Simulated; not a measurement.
# SbAs: electron bands

A single layer of SbAs with a hexagonal cell, 1.5 Å from its lowest to its highest nuclei, with a = 3.868 Å in the plane. The bands below were calculated with the PBE functional (a plane-wave cutoff of 420 eV and 8 × 8 × 1 k-points). Zero is the top of the valence band.

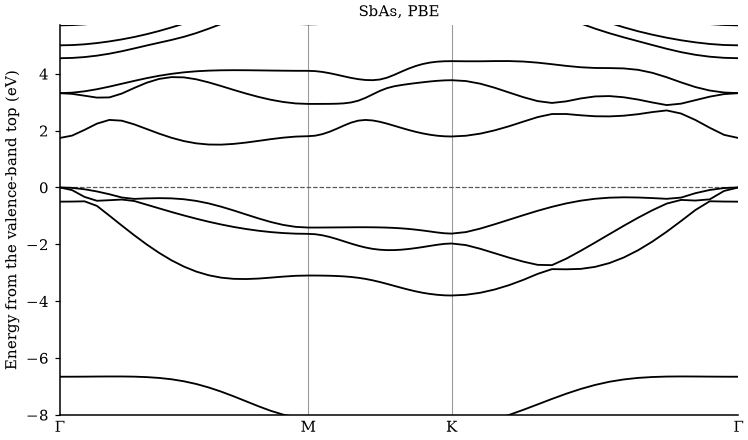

On the lines shown, the highest filled state is at Γ, the lowest empty one between M and Γ (about 35 % of the way from M). The gap between them is 1.50 eV and indirect; the smallest vertical gap is 1.74 eV, at Γ. The top valence bands (3 of them) reach down to −3.8 eV. PBE as a rule gives too small a gap, so the measured one is probably larger. Spin–orbit coupling is left out.

```
point  highest filled (eV)  lowest empty (eV)  difference (eV)
    Γ                 0.00               1.74             1.74
    M                −1.41               1.80             3.21
    K                −1.62               1.79             3.42
```

Measured cost: 4.7 s on 4 threads of Intel Xeon Platinum 8488C (Sapphire Rapids), shared host (SCF and bands, PBE, SbAs, 2 atoms, k-mesh 8×8×1, cutoff 420 eV).
